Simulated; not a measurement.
**MnIr (P4/mmm): exchange couplings and spin waves**

How strongly are the moments of MnIr (P4/mmm) coupled, and at what temperature would they order?

Method: DFT LDA, scalar-relativistic, plane waves, PAW.

1 further run of the same task is left out (set aside as unsound or not needed).

### 1 The starting structure

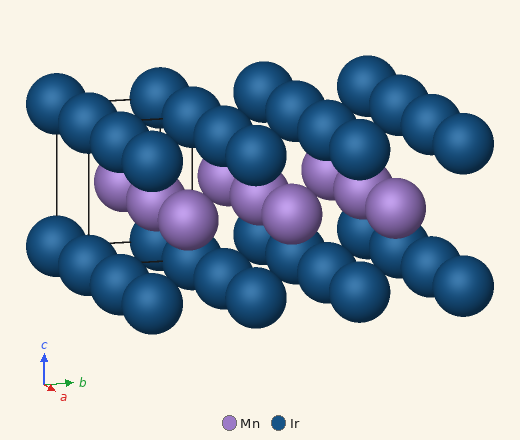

The starting structure, seen slightly off an axis (manganese light purple, iridium blue). 3×3×1 cells are drawn. Atoms on the faces are drawn again on the opposite ones.

Structure file:

```
Mn Ir
1.0
     2.72590    0.00000    0.00000
     0.00000    2.72590    0.00000
     0.00000    0.00000    3.64300
Mn Ir
1 1
Direct
  0.50000 0.50000 0.50000
  0.00000 0.00000 0.00000
```

The cell is the deposited one, not relaxed. At LDA, an earlier run found -28.18 GPa for this cell of 13.535 Å³/atom (12×12×10 mesh), a metal on this mesh, moments in the atoms' spheres Mn 1.41; Ir -0.10 μB. The cell is stretched at this level.

### 2 Exchange couplings, spin waves and anisotropy by the force theorem

The input, input.yaml:

```yaml
crystal:
  lattice:
    - [2.7258980836, 0.0, 0.0]
    - [0.0, 2.7258980836, 0.0]
    - [0.0, 0.0, 3.6430019273]
  atoms:
    - { symbol: Mn, position: [0.5, 0.5, 0.5], spin: 1.55 }
    - { symbol: Ir, position: [0.0, 0.0, 0.0] }
basis:
  ecutwfc: 420
  ecutrho_ratio: 4
kpoints:
  mp_grid: { grid: [12, 12, 8] }
  band_path:
    path:
      - [[0.0, 0.0, 0.0], [0.0, 0.5, 0.0], [0.5, 0.5, 0.0], [0.0, 0.0, 0.0], [0.0, 0.0, 0.5], [0.0, 0.5, 0.5], [0.5, 0.5, 0.5], [0.0, 0.0, 0.5]]
      - [[0.0, 0.5, 0.0], [0.0, 0.5, 0.5]]
      - [[0.5, 0.5, 0.0], [0.5, 0.5, 0.5]]
    npoints: 6
hamiltonian:
  xc: lda
scf:
  occupations: { method: gaussian, width: 0.05 }
  lower_state_search: "off"
output:
  forces: true
  stress: true
  eigenvalues: true
  populations: true
  eigenstates:
    nscf_kmesh: { grid: [12, 12, 8] }
    top_band: c36
    exchange_couplings: { magnetic: [{ site: 0 }] }
    magnetocrystalline_anisotropy: {}
magnetization:
  spin_polarized: true
checkpoint:
  read: start.run
  write: ck
  compress: false
  write_wavefunctions: false
  write_every: 100000
```

start.run is the folder with the converged state of an earlier run on this cell.

Run with:

```
dft run input.yaml --threads 4 --pin off --max-ram 9216MiB --backend cpu --events-out ev --progress --plain --runs-dir out
```

Log:

```text
Warning: checkpoint.read: spin seed differs: saved dc934aeeb8f2…, current 95761c10fe7b…; the loaded state replaces the seed-built initial guess (but the starting_ns of a DFT+U solve that opens without the state's occupation matrices), so the run may converge into the producing seed's basin, or, where the symmetry group that follows from this deck's starting moments and starting_ns does not hold the saved magnetisation, lose that magnetisation at its first build. Where atoms have moved since the state was saved, this difference can also decide whether moments are moved with them. A self-consistent run of this deck without the state starts from its starting moments and, under a DFT+U term, its starting_ns
Warning: RAYON_NUM_THREADS=4 ignored (pool sized by the plan → 4); use --threads N
Engine: dft, aarch64-unknown-linux-gnu
Pseudopotentials: kind: paw
Pseudopotential: Mn, paw, valence charge 15, recommended cutoff 420 eV (normal), Mn.paw
Pseudopotential: Ir, paw, valence charge 17, recommended cutoff 420 eV (normal), Ir.paw
Functional definition: SPW92
  exchange = slater_x
  correlation = pw_c
Crystal: 2 atoms, lattice volume = 27.069 Å³
Basis set: ecut = 420 eV, 537 PW (Γ)
Bands: 21, of which v1, the nominal top of the filled ones, is band 16 counted from 1 (15 counted from 0)
Symmetry: 16 space group operations
Space group: P4/mmm (ITA 123), of the structure as read, at distance tolerance 3.0e-5 Å
Magnetic group: BNS 123.339 (UNI 999), of the structure as read, at distance tolerance 3.0e-5 Å
k-points: 140 of 1152
Non-local potential: Mn, projectors of the file, l = 0: 3, l = 1: 2, l = 2: 3, l = 3: 1
Non-local potential: Ir, projectors of the file, l = 0: 3, l = 1: 2, l = 2: 2, l = 3: 1
PAW form: soft (Blöchl's): semilocal exchange-correlation on the pseudo side does not see the compensation charge
PAW frozen core: Mn, regenerated for the run's functional, and the local potential with it (the file was generated under x = pbe(κ = 0.804, μ = 0.2195149727645171), c = pbe(β = 0.06672455060314922))
PAW frozen core: Ir, regenerated for the run's functional, and the local potential with it (the file was generated under x = pbe(κ = 0.804, μ = 0.2195149727645171), c = pbe(β = 0.06672455060314922))
PAW one-centre angular grid: Mn, 590 points (default); XC on 64 Gauss nodes
PAW one-centre angular grid: Ir, 590 points (default); XC on 64 Gauss nodes
Initial density: read from a saved state, or passed on in memory by an earlier SCF of this step, an earlier step, the calling program or the single point that the run made first
Stability of the state it starts from, as read at its close in the collinear treatment: not read negative (Ritz values of 1 − χ₀K, real part plus size of imaginary part, from 0.54 to 0.64, by its mixing steps under the symmetry group of the SCF that read it); its run was given moments
Starting moments: Σ|m| = 1.55 μB on 1 of 2 sites; this step starts from the density that it was given
Initial wavefunctions: pseudopotential atomic-orbital guess
Functional: x = slater, c = lda
iter 1 solved again at ethr=4.85e-7 eV; its pass at ethr=3.10e-3 eV (dr2=1.55e-4 eV) is discarded
SCF iter   1: F=—  HF=-15504.667662 eV  |F-HF|=—  |Δ(HF+E_count)|=         —  Δρ=2.01e-3 (↑2.01e-3 ↓1.77e-3)  dr2=1.73e-4  dr2_m=8.04e-4  M=1.287 μB ∫|m|=1.577 μB  β_m=0.30  ethr=4.85e-7  ⟨swp⟩=2.4  Hψ=35690  notcnv=0
preconditioner: auto → none  [metal: Δε(μ)=0.003 eV  Ē_g=6.531 eV  σ=0.050 eV  W_gap=0.03  n_scr=6 (ndim 8)  ℏωp=28.5 eV  f_vac=0.000  D(μ)=3.01/eV (n_scr^D=36)]
SCF iter   2: F=—  HF=-15504.667784 eV  |F-HF|=—  |Δ(HF+E_count)|=   1.22e-4  Δρ=2.27e-3 (↑1.19e-3 ↓2.27e-3)  dr2=9.21e-4  dr2_m=6.37e-4  M=1.280 μB ∫|m|=1.573 μB  β_m=0.54  ethr=4.85e-7  ⟨swp⟩=2.2  Hψ=7931  notcnv=0
SCF iter   3: F=—  HF=-15504.669225 eV  |F-HF|=—  |Δ(HF+E_count)|=   1.44e-3  Δρ=5.16e-3 (↑5.16e-3 ↓2.59e-3)  dr2=2.04e-2  dr2_m=6.05e-4  M=1.275 μB ∫|m|=1.563 μB  β_m=0.06  ethr=4.85e-7  ⟨swp⟩=2.5  Hψ=11551  notcnv=0  recentre
SCF iter   4: F=—  HF=-15504.667813 eV  |F-HF|=—  |Δ(HF+E_count)|=   1.41e-3  Δρ=1.46e-3 (↑1.46e-3 ↓1.45e-3)  dr2=1.29e-5  dr2_m=5.12e-4  M=1.273 μB ∫|m|=1.566 μB  β_m=0.09  ethr=4.85e-7  ⟨swp⟩=2.3  Hψ=11251  notcnv=0
SCF iter   5: F=—  HF=-15504.667983 eV  |F-HF|=—  |Δ(HF+E_count)|=   1.70e-4  Δρ=9.65e-4 (↑9.28e-4 ↓9.65e-4)  dr2=5.79e-6  dr2_m=2.21e-4  M=1.255 μB ∫|m|=1.551 μB  β_m=0.28  ethr=4.03e-8  ⟨swp⟩=2.1  Hψ=9815  notcnv=0
SCF iter   6: F=—  HF=-15504.668099 eV  |F-HF|=—  |Δ(HF+E_count)|=   1.16e-4  Δρ=3.46e-4 (↑3.46e-4 ↓2.87e-4)  dr2=8.54e-6  dr2_m=2.01e-5  M=1.225 μB ∫|m|=1.523 μB  β_m=0.50  ethr=1.81e-8  ⟨swp⟩=2.8  Hψ=10673  notcnv=0
SCF iter   7: F=—  HF=-15504.668106 eV  |F-HF|=—  |Δ(HF+E_count)|=   7.21e-6  Δρ=1.35e-4 (↑1.35e-4 ↓1.27e-4)  dr2=2.96e-7  dr2_m=4.15e-6  M=1.229 μB ∫|m|=1.524 μB  β_m=0.74  ethr=1.81e-8  ⟨swp⟩=2.3  Hψ=9240  notcnv=0
SCF iter   8: F=—  HF=-15504.668108 eV  |F-HF|=—  |Δ(HF+E_count)|=   2.33e-6  Δρ=5.26e-5 (↑5.26e-5 ↓2.26e-5)  dr2=5.16e-7  dr2_m=2.53e-7  M=1.227 μB ∫|m|=1.520 μB  β_m=0.71  ethr=9.25e-10  ⟨swp⟩=2.5  Hψ=10136  notcnv=0
SCF iter   9: F=—  HF=-15504.668108 eV  |F-HF|=—  |Δ(HF+E_count)|=   1.44e-8  Δρ=1.81e-5 (↑1.11e-5 ↓1.81e-5)  dr2=1.99e-7  dr2_m=2.02e-8  M=1.227 μB ∫|m|=1.520 μB  β_m=0.63  ethr=9.25e-10  ⟨swp⟩=2.0  Hψ=10159  notcnv=0
SCF iter  10: F=-15504.668108 eV  HF=-15504.668108 eV  |F-HF|=3.33e-9  |Δ(HF+E_count)|=   3.98e-8  Δρ=5.15e-6 (↑4.37e-6 ↓5.15e-6)  dr2=5.22e-9  dr2_m=2.76e-9  M=1.227 μB ∫|m|=1.520 μB  ethr=3.13e-10  ⟨swp⟩=5.0  Hψ=23646  notcnv=0
SCF 1 converged in 10 iterations: F = -15504.668108 eV  dr2 = 5.22e-9
NSCF: frozen V_eff on 57 k-points
NSCF: frozen V_eff on 140 k-points
Magnetocrystalline anisotropy: 0 of 140 k-points coupled
Magnetocrystalline anisotropy: 64 of 140 k-points coupled
Magnetocrystalline anisotropy: 128 of 140 k-points coupled
Magnetocrystalline anisotropy: 140 of 140 k-points coupled
Exchange couplings: 0 of 2 parts done
Exchange couplings: 1 of 2 parts done
Exchange couplings: 0 of 6 parts done
Exchange couplings: 1 of 6 parts done
Exchange couplings: 2 of 6 parts done
Exchange couplings: 3 of 6 parts done
Exchange couplings: 4 of 6 parts done
Exchange couplings: 5 of 6 parts done
SCF converged after 10 iterations
Magnetization: 1.2272 μB (16.6136 up, 15.3864 down)
Absolute magnetization: 1.5222 μB (∫|ρ↑−ρ↓|, with the PAW one-centre terms)
Spin contamination: 0.0773 ħ² per cell (⟨S²⟩ above its minimum at these occupations)
Per-site moments (μB) at R_I (Å): [(1.3334213542888131, 1.0939517064347162), (-0.11354051853853327, 1.0939517064347162)]
Free energy (F): -15504.668108 eV
Harris-Foulkes:  -15504.668108 eV  (|F-HF|=3.33e-9)
Internal energy: -15504.664656 eV  (E = F + TS)
E sigma→0 (E₀):  -15504.666382 eV
Entropy (-TS):   -0.003453 eV (-1.726 meV/atom)
Fermi energy:    20.757258 eV
--- Per-component energies (eV) ---
  E_band       = -307.840766
  E_kinetic    = 925.741827
  E_local      = -2832.086587  (includes V_loc(G=0)·N_el)
  E_nonlocal   = 322.734700
  E_hartree    = 1126.981537
  E_xc         = -379.257608
  E_vxc        = -445.081658  (∫ρ·V_xc dr)
  E_paw        = -10193.096996  (= ΣΔE_a)
  E_vpaw       = -533.112391  (= ΣTr[D̂ρ^β])
  E_aug_tail   = 0.000027  (compensation charges beyond the density's cutoff)
  E_ewald      = -4476.477111
  E_core_change = 0.795555  (= ΣΔE_core)
  E_smearing   = -0.003453  (= −TS)
  E_closure    = 0.000000  (closes the sum)
  Σ components = -15504.668108   (vs F -15504.668108, Δ=0.00e0)
--- Forces (eV/Å), atoms counted from 1 ---
  atom   1  Mn     0.00000000    -0.00000000     0.00000000
  atom   2  Ir     0.00000000     0.00000000     0.00000000
  max |Σ_I F_I| component: 6.51e-30 eV/Å
--- Stress (GPa, compression-positive) ---
      -31.586193       0.000000       0.000000
        0.000000     -31.586193       0.000000
        0.000000       0.000000     -22.790225
  P = ⅓ Tr σ = -28.6542 GPa (-286.542 kbar)
--- Band table (eV; the first three rows and the last of 280) ---
  k-point 0 ↑: bands = ["-71.6684", "-58.5241", "-28.5010", "-28.2800", "-28.2800", "-27.6100", "-27.4748", "-27.4748", "11.3345", "14.7673", "14.9625", "18.2545", "18.2545", "19.0681", "19.9326", "20.4257", "21.6753", "22.0431", "22.0431", "23.8900", "32.6340"]
  k-point 1 ↑: bands = ["-71.6683", "-58.5241", "-28.4909", "-28.2772", "-28.2772", "-27.6239", "-27.4777", "-27.4777", "11.5414", "14.8737", "15.0315", "18.3437", "18.3437", "18.9464", "19.9861", "20.3118", "21.6096", "21.7940", "21.7940", "23.0348", "33.1327"]
  k-point 2 ↑: bands = ["-71.6682", "-58.5242", "-28.4650", "-28.2704", "-28.2704", "-27.6589", "-27.4848", "-27.4848", "12.1138", "15.1491", "15.2157", "18.6100", "18.6100", "18.6376", "20.0025", "20.1369", "21.1768", "21.1768", "21.3047", "21.4296", "34.4154"]
  k-point 139 ↓: bands = ["-71.6803", "-57.0685", "-28.6846", "-28.6846", "-28.4033", "-26.3054", "-26.3054", "-26.2111", "15.0715", "16.3997", "16.3997", "18.4472", "19.0996", "19.0996", "20.0187", "21.4083", "22.4414", "22.6188", "28.9354", "28.9354", "30.0240"]
--- Löwdin populations: 2 sites ---
  site symbol       q [e]    m [muB]
     0     Mn     14.7676     1.3754
     1     Ir     16.8459    -0.1277
  spilling = 0.012078 (of n_electrons = 32.000000)
```

Run time: 1.7 min. Hardware: 4 threads of Arm Neoverse V1, shared host; peak memory 0.93 GiB.

Read off: volume 13.535 Å³/atom, pressure -28.65 GPa, no gap, moments in the atoms' spheres Mn 1.33; Ir -0.11 μB.

The couplings, shell by shell. The energy is minus the sum of J e_i·e_j over ordered pairs of unit vectors, so each pair counts twice and positive J favours parallel moments:

| atom | partner | distance (Å) | neighbours | J (meV) |
| --- | --- | --- | --- | --- |
| Mn1 | Mn1 | 2.73 | 4 | -16.068 |
| Mn1 | Mn1 | 3.64 | 2 | 1.244 |
| Mn1 | Mn1 | 3.85 | 4 | 1.135 |
| Mn1 | Mn1 | 4.55 | 8 | -0.814 |
| Mn1 | Mn1 | 5.30 | 8 | 1.113 |
| Mn1 | Mn1 | 5.45 | 4 | 5.379 |
| Mn1 | Mn1 | 6.09 | 8 | -0.424 |
| Mn1 | Mn1 | 6.56 | 8 | -0.800 |
| Mn1 | Mn1 | 7.10 | 16 | 0.135 |
| Mn1 | Mn1 | 7.29 | 2 | 0.166 |
| Mn1 | Mn1 | 7.71 | 4 | 0.476 |
| Mn1 | Mn1 | 7.78 | 8 | -0.055 |
| Mn1 | Mn1 | 8.18 | 4 | -2.533 |
| Mn1 | Mn1 | 8.24 | 8 | 0.247 |

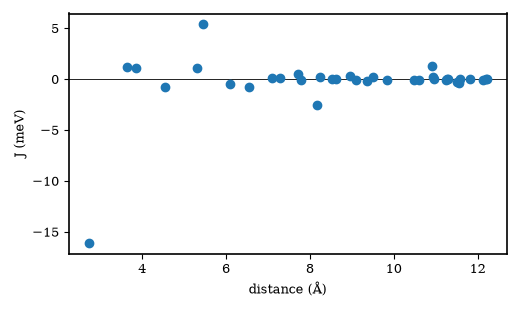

Exchange coupling against distance.

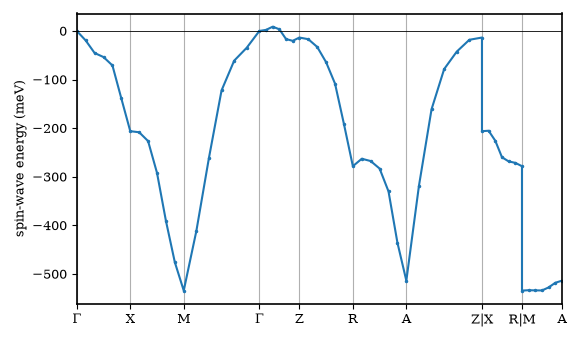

Adiabatic spin waves along the path; negative energies mark an unstable state.

Anisotropy by the force theorem, counted from the first direction:

| direction | energy (meV/cell) | spread over meshes (meV/cell) |
| --- | --- | --- |
| (0.00, 0.00, 1.00) | 0.0000 | 0.000 |
| (1.00, 0.00, 0.00) | 0.3597 | 1.555 |
| (0.71, 0.71, 0.00) | 0.2853 | 1.582 |
| (0.71, 0.00, 0.71) | 0.1944 | 0.859 |

### 3 Outcome

| quantity | value |
| --- | --- |
| strongest shell | Mn–Mn at 2.73 Å, J = -16.068 meV × 4 |
| highest spin wave on the path | 8.8 meV |
| mean-field ordering temperature | 893 K at q = (-0.50, -0.50, 0.00) |
| anisotropy | not resolved |

**Reading.** The shell that weighs most is Mn–Mn at 2.73 Å and favours opposed moments. A spin-wave branch goes negative, so this collinear order is unstable against turning the moments. Mean-field theory leaves out fluctuations and tends to put the ordering too high. The program gives no random-phase temperature (state not lowest). The couplings belong to the order typed, which need not be the compound's real one. The anisotropy, 0.3597 meV per cell, is smaller than its spread over meshes, so no easy axis is named. Spin–orbit coupling enters the anisotropy alone, not the self-consistent state or the couplings.
